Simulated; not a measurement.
# Structure of BP

BP in the hexagonal space group P6₃mc, a = 3.158 Å and c = 5.241 Å. The picture shows the structure after relaxing cell and atoms with LDA.

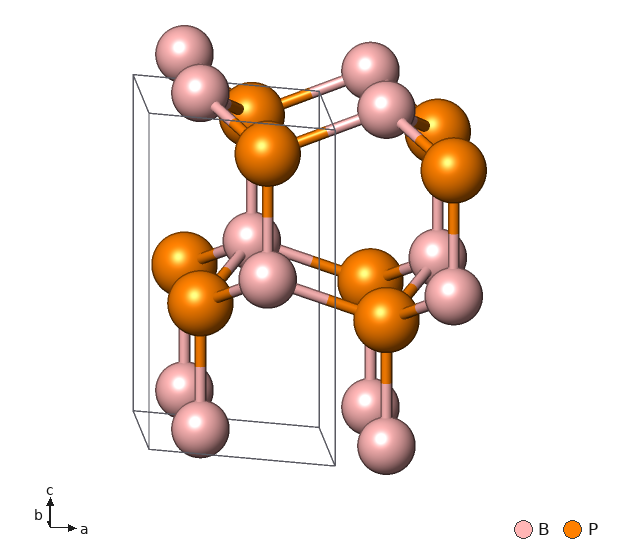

Thin lines mark the conventional cell.

Each B has four P neighbours, 1.94–1.96 Å away, at the corners of a tetrahedron. Each P has four B neighbours, 1.94–1.96 Å away, at the corners of a tetrahedron. Taken together, the bonds run through the whole crystal in three dimensions.

With 2 formula units in a cell of 45.3 Å³ the density is 3.06 g/cm³. This is not the usual form of BP, which has the space group F4̄3m.

Measured cost: 4.1 s on 4 threads of Intel Xeon Platinum 8488C (Sapphire Rapids), shared host (cell relaxation, LDA, BP, 4 atoms, k-mesh 12×12×8, cutoff 420 eV).
